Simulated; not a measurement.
# LiGeN (P6_3mc): G0W0 against the exchange fraction of its start

How do the start's gap and the G0W0 gap of LiGeN (P6_3mc) follow the exact-exchange fraction?

Program: an electronic-structure code. Level of theory: G0W0 on a series of starts, plane waves, PAW. Results are calculated unless marked as measured.

**1. Starting point**

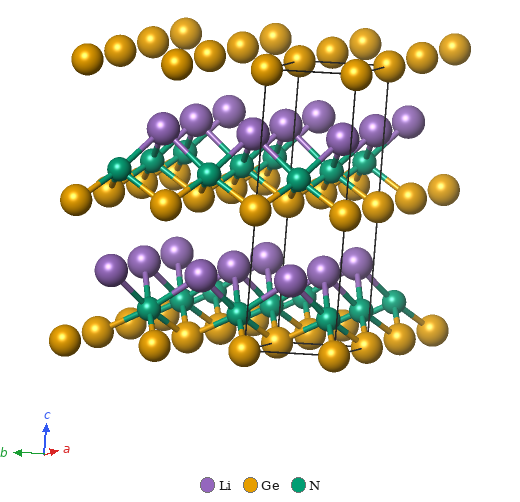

Start, viewed from a free direction; lithium purple, germanium orange, nitrogen teal. 3×3×1 cells are drawn. Bonds to atoms that aren't drawn are left out. Some periodic images of atoms are drawn too.

The cell and positions are those that the Materials Project relaxed with its own functionals (PBE, PBE+U or r2SCAN), kept fixed.

**2. Start PBE**

G0W0 replaces the xc potential by the self-energy, built once from these orbitals. Only a window of levels is corrected, while the sums run over the empty bands that the input names. This step takes PAW set soft_1 files.

This step: G0W0 on PBE, plane waves, PAW; PAW set soft_1.

File input.yaml:

```yaml
crystal:
  lattice:
    - [3.0124085355, 0.0, 0.0]
    - [-1.5062042677, 2.6088223183, 0.0]
    - [0.0, 0.0, 9.419459]
  atoms:
    - { symbol: Li, position: [0.66666667, 0.33333333, 0.743392] }
    - { symbol: Li, position: [0.33333333, 0.66666667, 0.243392] }
    - { symbol: Ge, position: [0.0, 0.0, 0.498023] }
    - { symbol: Ge, position: [0.0, 0.0, 0.998023] }
    - { symbol: "N", position: [0.33333333, 0.66666667, 0.603223] }
    - { symbol: "N", position: [0.66666667, 0.33333333, 0.103223] }
kpoints:
  mp_grid: { grid: [6, 6, 2] }
hamiltonian:
  xc: pbe
  pseudopotentials: { kind: paw, paw: { folder: soft_1 } }
scf:
  occupations: { method: fixed }
gw:
  n_empty_bands: 308
  ecut_chi: 150.0
  qp_bands: [v2, c2]
  qp_kpoints: band_edges
  screening: { model: contour_deformation }
```

Launch:

```bash
$ dft run input.yaml --threads 2 --pin off --max-ram 92160MiB --backend cuda --events-out ev --progress --plain --runs-dir out --devices 1 --max-vram 13GiB
```

Numbers of over 12 decimals in the logs are rounded to 6 here.

The program printed:

```text
GPUs: using 1 of 1 available (devices: 1).
Engine: dft, x86_64-unknown-linux-gnu
Pseudopotentials: kind: paw
Pseudopotential: Li, paw, valence charge 3, recommended cutoff 420 eV (normal), soft_1/Li.paw
Pseudopotential: Ge, paw, valence charge 14, recommended cutoff 420 eV (normal), soft_1/Ge.paw
Pseudopotential: N, paw, valence charge 5, recommended cutoff 420 eV (normal), soft_1/N.paw
Functional definition: PBE
  parameter kappa = 0.804
  parameter beta = 0.066725
  exchange = pbe_x(kappa = kappa, mu = beta*pi^2/3)
  correlation = pbe_c(beta = beta)
device memory: the entry about to start is reckoned to put 0.8 GiB on a device that reports 53.2 GiB free (of which the cap on the GPU budget leaves the run 13.0 GiB)
GPU FFT provider: cuFFT
GPU libraries: cuBLAS 13.8.2, cuFFT 12.4.0, cuSOLVER 12.3.4
Crystal: 6 atoms, lattice volume = 74.026 Å³
Basis set: ecut = 420 eV, 1399 PW (Γ)
Bands: 28, of which v1, the nominal top of the filled ones, is band 22 counted from 1 (21 counted from 0)
Symmetry: 12 space group operations
Space group: P63mc (ITA 186), of the structure as read, at distance tolerance 4.2e-5 Å
k-points: 14 of 72
Non-local potential: Li, projectors of the file, l = 0: 3, l = 1: 2, l = 2: 1
Non-local potential: Ge, projectors of the file, l = 0: 2, l = 1: 2, l = 2: 3, l = 3: 1
Non-local potential: N, projectors of the file, l = 0: 2, l = 1: 2, l = 2: 1
PAW form: soft (Blöchl's): semilocal exchange-correlation on the pseudo side does not see the compensation charge
PAW one-centre angular grid: Li, 110 points (default); XC on 96 Gauss nodes
PAW one-centre angular grid: Ge, 590 points (default); XC on 64 Gauss nodes
PAW one-centre angular grid: N, 110 points (default); XC on 64 Gauss nodes
Initial density: superposition of atomic densities (chi_scale 0.1, normalization cell, long waves kept (reshape's long-wave potential 0.12 eV rms))
Initial wavefunctions: pseudopotential atomic-orbital guess
GPU buffer pool allocated for 36864 grid points (all kernels)
GPU transforms: local potential and band sums: pruned to the plane-wave sphere, on 24×24×64
Functional: x = pbe(κ = 0.804, μ = 0.219515), c = pbe(β = 0.066725)
SCF iter   1: F=—  HF=-9769.977535 eV  |F-HF|=—  |Δ(HF+E_count)|=         —  Δρ=6.83e-2  dr2=3.07e0  ethr=3.10e-3  ⟨swp⟩=4.0  Hψ=1438  notcnv=0  defer=33
preconditioner: auto → Resta (q_TF=auto, 2.502 Å⁻¹)  ε∞=2.8  [insulator: Δε(μ)=1.650 eV  Ē_g=20.311 eV  n_scr=24 (ndim 8)  ℏωp=27.3 eV  f_vac=0.000  ε∞_Penn≈2.8]
SCF iter   2: F=—  HF=-9769.208222 eV  |F-HF|=—  |Δ(HF+E_count)|=   7.69e-1  Δρ=3.31e-2  dr2=5.44e-1  ethr=3.10e-3  ⟨swp⟩=2.0  Hψ=652  notcnv=0  defer=52
SCF iter   3: F=—  HF=-9769.110578 eV  |F-HF|=—  |Δ(HF+E_count)|=   9.76e-2  Δρ=1.42e-2  dr2=1.21e-1  ethr=1.24e-3  ⟨swp⟩=2.1  Hψ=482  notcnv=0  defer=55
SCF iter   4: F=—  HF=-9769.098555 eV  |F-HF|=—  |Δ(HF+E_count)|=   1.20e-2  Δρ=2.69e-3  dr2=4.21e-3  ethr=2.76e-4  ⟨swp⟩=2.9  Hψ=739  notcnv=0  defer=56
SCF iter   5: F=—  HF=-9769.100005 eV  |F-HF|=—  |Δ(HF+E_count)|=   1.45e-3  Δρ=1.05e-3  dr2=4.78e-4  ethr=9.58e-6  ⟨swp⟩=2.0  Hψ=672  notcnv=0  defer=56
SCF iter   6: F=—  HF=-9769.099685 eV  |F-HF|=—  |Δ(HF+E_count)|=   3.20e-4  Δρ=2.28e-4  dr2=2.36e-5  ethr=1.09e-6  ⟨swp⟩=2.0  Hψ=672  notcnv=0  defer=56
SCF iter   7: F=—  HF=-9769.099716 eV  |F-HF|=—  |Δ(HF+E_count)|=   3.14e-5  Δρ=5.86e-5  dr2=1.39e-6  ethr=5.37e-8  ⟨swp⟩=3.0  Hψ=650  notcnv=0  defer=28
SCF iter   8: F=-9769.099719 eV  HF=-9769.099719 eV  |F-HF|=4.58e-8  |Δ(HF+E_count)|=   2.17e-6  Δρ=7.52e-6  dr2=3.68e-8  ethr=2.27e-10  ⟨swp⟩=6.4  Hψ=1450  notcnv=0
SCF 1 converged in 8 iterations: F = -9769.099719 eV  dr2 = 3.68e-8
[...]
device memory: the entry about to start is reckoned to put 0.9 GiB on a device that reports 53.2 GiB free (of which the cap on the GPU budget leaves the run 13.0 GiB)
NSCF: frozen V_eff on 14 k-points, pencils in batches of 32, up to order 112
[...]
device memory: the entry about to start is reckoned to put 3.5 GiB on a device that reports 53.2 GiB free (of which the cap on the GPU budget leaves the run 13.0 GiB)
NSCF: frozen V_eff on 14 k-points
G₀W₀ screening: q 1/14
[... further progress lines ...]
SCF converged after 8 iterations
Free energy (F): -9769.099719 eV
Harris-Foulkes:  -9769.099719 eV  (|F-HF|=4.58e-8)
Internal energy: -9769.099719 eV  (E = F + TS)
E sigma→0 (E₀):  -9769.099719 eV
Fermi energy:    7.578000 eV
--- Per-component energies (eV) ---
  E_band       = -445.769552
  E_kinetic    = 474.852787
  E_local      = -5439.235389  (includes V_loc(G=0)·N_el)
  E_nonlocal   = 467.875296
  E_hartree    = 2507.323574
  E_xc         = -280.879534
  E_vxc        = -305.082537  (∫ρ·V_xc dr)
  E_paw        = -4331.039587  (= ΣΔE_a)
  E_vpaw       = -658.828167  (= ΣTr[D̂ρ^β])
  E_aug_tail   = 0.002326  (compensation charges beyond the density's cutoff)
  E_ewald      = -3167.999191
  E_smearing   = -0.000000  (= −TS)
  E_closure    = 0.000000  (closes the sum)
  Σ components = -9769.099719   (vs F -9769.099719, Δ=0.00e0)
--- Band table (eV; the first three rows and the last of 14) ---
  k-point 0: bands = [... 18 lower, 6.4820, 6.4833, 6.4833, 7.3003, 10.1465, 11.1052, 14.7704, 15.1786, ... 2 higher]
  k-point 1: bands = [... 18 lower, 6.4827, 6.4827, 6.4827, 6.4827, 10.7690, 10.7690, 14.9735, 14.9735, ... 2 higher]
  k-point 2: bands = [... 18 lower, 5.5700, 6.0101, 6.0361, 7.5131, 11.2091, 12.3259, 13.5923, 13.8388, ... 2 higher]
  k-point 13: bands = [... 18 lower, 4.4853, 4.4853, 6.8044, 6.8044, 10.0211, 10.0211, 12.0109, 12.0109, ... 2 higher]
--- G₀W₀: contour deformation, 7 samples at zero and on the imaginary axis and 1 off it, 72 q-points, 308 empty bands' worth ---
  eigenvalues of the whole cell's RPA ε∞ on this k-mesh (on a slab, of 1 + 4πα/V) = 5.7822, 8.5453, 8.5453; static W/v taken at q = 0 is 0.129383
  bands read: the sum over 330 bands ends inside a degenerate multiplet in 1 slot, whose members it reads at an even weight; the widest, k=0: bands 330 to 331 (counted from 1) at 1/2 each
  gw.qp_kpoints: band_edges: 12 of 14 stored k-points solved, in 1 pass; an edge of the gap read off the rows below is read off those points alone
    valence top: of the k-points left out ik 5 came nearest to being solved in a further pass, in band 21 (counted from 1, as in the quasiparticle table): it holds the edge there only if its correction is more favourable than any solved in that band by at least 0.636 eV; those differ by 0.297 eV
    conduction bottom: of the k-points left out ik 11 came nearest to being solved in a further pass, in band 24 (counted from 1, as in the quasiparticle table): it holds the edge there only if its correction is more favourable than any solved in that band by at least 1.229 eV; those differ by 0.375 eV
    ik  band        ε_KS         Σx   Σc(E_QP)       V_xc       Z   E_QP_lin       E_QP  E_QP is
     0    21      6.4833   -21.5983     2.8404   -18.3506  0.7358     6.0732     6.0761  root
     0    22      7.3003   -18.4841     2.3592   -15.6312  0.7336     6.8016     6.8066  root
     0    23     10.1465    -9.7921    -4.1100   -14.2555  0.7799    10.5015    10.4998  root
     0    24     11.1052   -10.2162    -4.6175   -15.3413  0.7706    11.6170    11.6128  root
     1    21      6.4827   -21.5990     2.8402   -18.3522  0.7358     6.0732     6.0760  root
     1    22      6.4827   -21.5990     2.8402   -18.3522  0.7358     6.0732     6.0760  root
     1    23     10.7690   -10.3579    -4.3766   -15.1913  0.7717    11.2288    11.2257  root
     1    24     10.7690   -10.3579    -4.3766   -15.1913  0.7717    11.2288    11.2257  root
     2    21      6.0361   -21.3489     2.9439   -17.9581  0.7330     5.5854     5.5892  root
     2    22      7.5131   -18.3964     2.2527   -15.6437  0.7381     7.0086     7.0131  root
     2    23     11.2091    -9.3902    -4.3045   -14.0854  0.7690    11.6025    11.5998  root
     2    24     12.3259   -10.4621    -4.8828   -15.9093  0.7534    12.8974    12.8904  root
     3    21      6.4928   -17.2444     2.5435   -14.1088  0.7270     5.8907     5.9007  root
     3    22      6.4928   -17.2444     2.5435   -14.1088  0.7270     5.8907     5.9007  root
[...]
12    24     10.0510    -8.6119    -3.6776   -12.4876  0.7714    10.2496    10.2490  root
    13    21      6.8044   -15.8717     1.4516   -13.7431  0.7562     6.1180     6.1274  root
    13    22      6.8044   -15.8717     1.4516   -13.7431  0.7562     6.1180     6.1274  root
    13    23     10.0211    -8.6289    -3.6610   -12.4793  0.7719    10.2109    10.2104  root
    13    24     10.0211    -8.6289    -3.6610   -12.4793  0.7719    10.2109    10.2104  root
```

It took 18 s on 1 × NVIDIA H100 80GB HBM3 (shared by 6 runs) with 2 threads of AMD EPYC 7R13 (Zen 3), shared host; peak memory 1.4 GiB; 20 s of CPU time.

Numbers from this step:

- bands summed: 330
- RPA ε∞ on this mesh (eigenvalues): 5.782, 8.545, 8.545
- plane waves in the screening matrix: 289
- q-points in the mesh: 72
- G0W0 gap on the mesh: 2.137 eV
- k of the valence top: 0.1667, 0.1667, 0
- k of the conduction bottom: 0, -0.5, 0
- starting gap on the mesh: 1.467 eV
- Z at the valence top: 0.7421
- Z at the conduction bottom: 0.7747
- least direct G0W0 gap on the computed points: 3.278 eV

The gap on the mesh goes from 1.47 eV to 2.14 eV, a correction of +0.67 eV. Between the two edge states, bare exchange in place of the xc potential would open the gap by 6.01 eV, and correlation takes back 5.34 eV.

**3. Start PBE with 15 % screened exact exchange**

The share of exact exchange in the start is moved, to follow start and result together. These starts are built on PBE, whatever the semilocal base run was.

This step: G0W0 on PBE with a share 0.15 of screened exact exchange (omega 0.2078 1/A), plane waves, PAW; PAW set soft_1.

Edit input.yaml of step 2 so:

```diff
@@ -15,3 +15,6 @@
 hamiltonian:
-  xc: pbe
+  xc:
+    exchange: pbe
+    correlation: pbe
+    exx: { coeff: 0.15, omega: 0.2078 }
   pseudopotentials: { kind: paw, paw: { folder: soft_1 } }
```

The program printed:

```text
GPUs: using 1 of 1 available (devices: 1).
[...]
davidson cushion auto → on  (no smearing: the cushion is to keep the highest requested band from converging to the state above it; pin scf.eigensolver.cushion to override)
[...]
GPU FFT provider: cuFFT
GPU libraries: cuBLAS 13.8.2, cuFFT 12.4.0, cuSOLVER 12.3.4
Crystal: 6 atoms, lattice volume = 74.026 Å³
Basis set: ecut = 420 eV, 1399 PW (Γ)
Bands: 28, of which v1, the nominal top of the filled ones, is band 22 counted from 1 (21 counted from 0)
Symmetry: 12 space group operations
[...]
k-points: 14 of 72
[...]
GPU buffer pool allocated for 36864 grid points (all kernels)
[...]
SCF iter   1: F=—  HF=-9769.952251 eV  |F-HF|=—  |Δ(HF+E_count)|=         —  Δρ=6.84e-2  dr2=3.08e0  ethr=1.00e-1  ⟨swp⟩=5.6  Hψ=1238  notcnv=0
[...]
0    21      6.0404   -21.5847     2.7119   -18.7215  0.7545     5.8887     5.8891  root
     0    22      6.9098   -18.4212     2.2517   -15.8893  0.7533     6.6284     6.6296  root
     0    23     10.4057    -9.5735    -4.0588   -13.8781  0.7952    10.6522    10.6515  root
     0    24     11.4414   -10.0089    -4.5166   -14.8731  0.7871    11.7905    11.7889  root
     1    21      6.0398   -21.5853     2.7116   -18.7228  0.7545     5.8887     5.8890  root
     1    22      6.0398   -21.5853     2.7116   -18.7228  0.7545     5.8887     5.8890  root
     1    23     11.0718   -10.1277    -4.3019   -14.7471  0.7880    11.3905    11.3893  root
     1    24     11.0718   -10.1277    -4.3019   -14.7471  0.7880    11.3905    11.3893  root
[...]
13    21      6.5041   -15.8383     1.3586   -13.9616  0.7748     5.9820     5.9860  root
    13    22      6.5041   -15.8383     1.3586   -13.9616  0.7748     5.9820     5.9860  root
    13    23     10.1506    -8.3657    -3.6069   -12.1125  0.7886    10.2908    10.2905  root
    13    24     10.1506    -8.3657    -3.6069   -12.1125  0.7886    10.2908    10.2905  root
[key lines of the parts left out:]
Free energy (F): -9769.996663 eV
Fermi energy:    7.221033 eV
```

Run time: 35 s. Hardware: 1 × NVIDIA H100 80GB HBM3 (shared by 6 runs) with 2 threads; peak memory 1.7 GiB.

Numbers from this step:

* bands summed: 330
* RPA ε∞ on this mesh (eigenvalues): 5.017, 7.308, 7.308
* plane waves in the screening matrix: 289
* q-points in the mesh: 72
* G0W0 gap on the mesh: 2.372 eV
* k of the valence top: 0.1667, 0.1667, 0
* k of the conduction bottom: 0, -0.5, 0
* starting gap on the mesh: 1.915 eV
* Z at the valence top: 0.7612
* Z at the conduction bottom: 0.7920
* least direct G0W0 gap on the computed points: 3.510 eV

Against the run with 6×6×2 mesh, 308 empty bands, screening to 150 eV, PAW set soft_1 files on PBE, the gap moves by +0.23 eV, while the start moved by +0.45 eV.

**4. Start PBE with 20 % screened exact exchange**

This step: G0W0 on PBE with a share 0.2 of screened exact exchange (omega 0.2078 1/A), plane waves, PAW; PAW set soft_1.

Edit input.yaml of step 3 so:

```diff
@@ -18,3 +18,3 @@
     correlation: pbe
-    exx: { coeff: 0.15, omega: 0.2078 }
+    exx: { coeff: 0.2, omega: 0.2078 }
   pseudopotentials: { kind: paw, paw: { folder: soft_1 } }
```

The program printed:

```text
GPUs: using 1 of 1 available (devices: 1).
[...]
GPU FFT provider: cuFFT
GPU libraries: cuBLAS 13.8.2, cuFFT 12.4.0, cuSOLVER 12.3.4
Crystal: 6 atoms, lattice volume = 74.026 Å³
Basis set: ecut = 420 eV, 1399 PW (Γ)
Bands: 28, of which v1, the nominal top of the filled ones, is band 22 counted from 1 (21 counted from 0)
Symmetry: 12 space group operations
[...]
k-points: 14 of 72
[...]
1    23     11.1766   -10.0534    -4.2755   -14.5958  0.7930    11.4443    11.4435  root
     1    24     11.1766   -10.0534    -4.2755   -14.5958  0.7930    11.4443    11.4435  root
[...]
13    21      6.4017   -15.8273     1.3295   -14.0378  0.7805     5.9388     5.9417  root
    13    22      6.4017   -15.8273     1.3295   -14.0378  0.7805     5.9388     5.9417  root
    13    23     10.1953    -8.2820    -3.5882   -11.9929  0.7938    10.3181    10.3179  root
    13    24     10.1953    -8.2820    -3.5882   -11.9929  0.7938    10.3181    10.3179  root
[key lines of the parts left out:]
Free energy (F): -9770.323800 eV
Fermi energy:    7.097804 eV
```

It took 48 s on 1 × NVIDIA H100 80GB HBM3 (shared by 6 runs) with 2 threads; peak memory 1.8 GiB.

Numbers from this step:

```
bands summed                                 : 330
RPA ε∞ on this mesh (eigenvalues)            : 4.809, 6.967, 6.967
plane waves in the screening matrix          : 289
G0W0 gap on the mesh                         : 2.449 eV
k of the valence top                         : 0.1667, 0.1667, 0
k of the conduction bottom                   : 0, -0.5, 0
starting gap on the mesh                     : 2.072 eV
least direct G0W0 gap on the computed points : 3.584 eV
```

Against the run with 6×6×2 mesh, 308 empty bands, screening to 150 eV, PAW set soft_1 files on PBE with 15 % screened exact exchange, the gap moves by +0.08 eV, while the start moved by +0.16 eV.

**5. Start PBE with 40 % screened exact exchange**

This step: G0W0 on PBE with a share 0.4 of screened exact exchange (omega 0.2078 1/A), plane waves, PAW; PAW set soft_1.

Edit input.yaml of step 4 so:

```diff
@@ -18,3 +18,3 @@
     correlation: pbe
-    exx: { coeff: 0.2, omega: 0.2078 }
+    exx: { coeff: 0.4, omega: 0.2078 }
   pseudopotentials: { kind: paw, paw: { folder: soft_1 } }
```

The program printed:

```text
GPUs: using 1 of 1 available (devices: 1).
[...]
GPU FFT provider: cuFFT
GPU libraries: cuBLAS 13.8.2, cuFFT 12.4.0, cuSOLVER 12.3.4
Crystal: 6 atoms, lattice volume = 74.026 Å³
Basis set: ecut = 420 eV, 1399 PW (Γ)
Bands: 28, of which v1, the nominal top of the filled ones, is band 22 counted from 1 (21 counted from 0)
Symmetry: 12 space group operations
[...]
k-points: 14 of 72
[...]
1    23     11.6131    -9.7664    -4.1640   -13.9768  0.8113    11.6595    11.6595  root
     1    24     11.6131    -9.7664    -4.1640   -13.9768  0.8113    11.6595    11.6595  root
[...]
13    21      5.9813   -15.7837     1.2207   -14.3580  0.8013     5.7758     5.7762  root
    13    22      5.9813   -15.7837     1.2207   -14.3580  0.8013     5.7758     5.7762  root
    13    23     10.3809    -7.9661    -3.5107   -11.5259  0.8126    10.4300    10.4300  root
    13    24     10.3809    -7.9661    -3.5107   -11.5259  0.8126    10.4300    10.4300  root
[key lines of the parts left out:]
Free energy (F): -9771.767424 eV
Fermi energy:    6.672271 eV
```

Run time: 64 s. Hardware: 1 × NVIDIA H100 80GB HBM3 (shared by 6 runs) with 2 threads; peak memory 1.7 GiB.

This step gave:

```yaml
bands_summed: 330
rpa_eps_infinity_on_this_mesh_eigenvalues: 4.141, 5.863, 5.863
plane_waves_in_the_screening_matrix: 289
g0w0_gap_on_the_mesh: 2.750 eV
k_of_the_valence_top: 0.1667, 0.1667, 0
k_of_the_conduction_bottom: 0, -0.5, 0
starting_gap_on_the_mesh: 2.645 eV
least_direct_g0w0_gap_on_the_computed_points: 3.873 eV
```

Against the run with 6×6×2 mesh, 308 empty bands, screening to 150 eV, PAW set soft_1 files on PBE with 20 % screened exact exchange, the gap moves by +0.30 eV, while the start moved by +0.57 eV.

(Continued in part 2 of 2.)

[Paths, hosts, dates, memory and timing lines, banners, echoed tables and standing remarks are left out of the program output.]

[Logs are printed without paths, hosts, clocks, repeated set-up lines and the standing remarks that a program may print on its own settings, such as how far it seeks lower states.]

[Runs of the session that timed out or met a known fault of the program may be left out.]

[Cells called generated may have been cut or substituted from an entry of the Crystallography Open Database or the Materials Project.]

[Hosts, paths, dates, database ids (printed as entryN), source tags and the programs' standing remarks are cut or masked in the printed files.]
